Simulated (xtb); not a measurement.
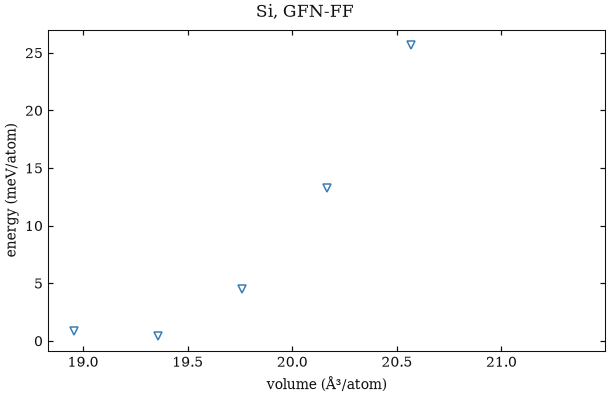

The plot gives the computed energy against volume for Si, space group Fd-3m (No. 227).

Cell as given: a = 3.849 Å, b = 3.849 Å, c = 3.849 Å, α = 60.00°, β = 60.00°, γ = 60.00°; 2 atoms.

Calculation (xtb 6.7.1): interatomic potential or force field; energies at scaled volumes of the given cell, shape and fractions fixed, counted from the fit's minimum, third-order Birch-Murnaghan fit.

```tsv
setting	value
method	GFN-FF
potentials	GFN FF
```

The points at volume 20.97 Å³/atom and 21.37 Å³/atom are left out of the plot. What values does the calculation give there?

```
volume (Å³/atom)  energy (meV/atom)
           20.97              41.86
           21.37              61.53
```

Keep in mind: periodic GFN-FF energy per atom depends on the supercell.

Time and hardware: a run of the xtb calculation behind this took 0.28 s on one thread of Intel Xeon 6975P-C (Granite Rapids). Command: `xtb POSCAR --gfnff --grad`. The host was shared, so the time is rough.
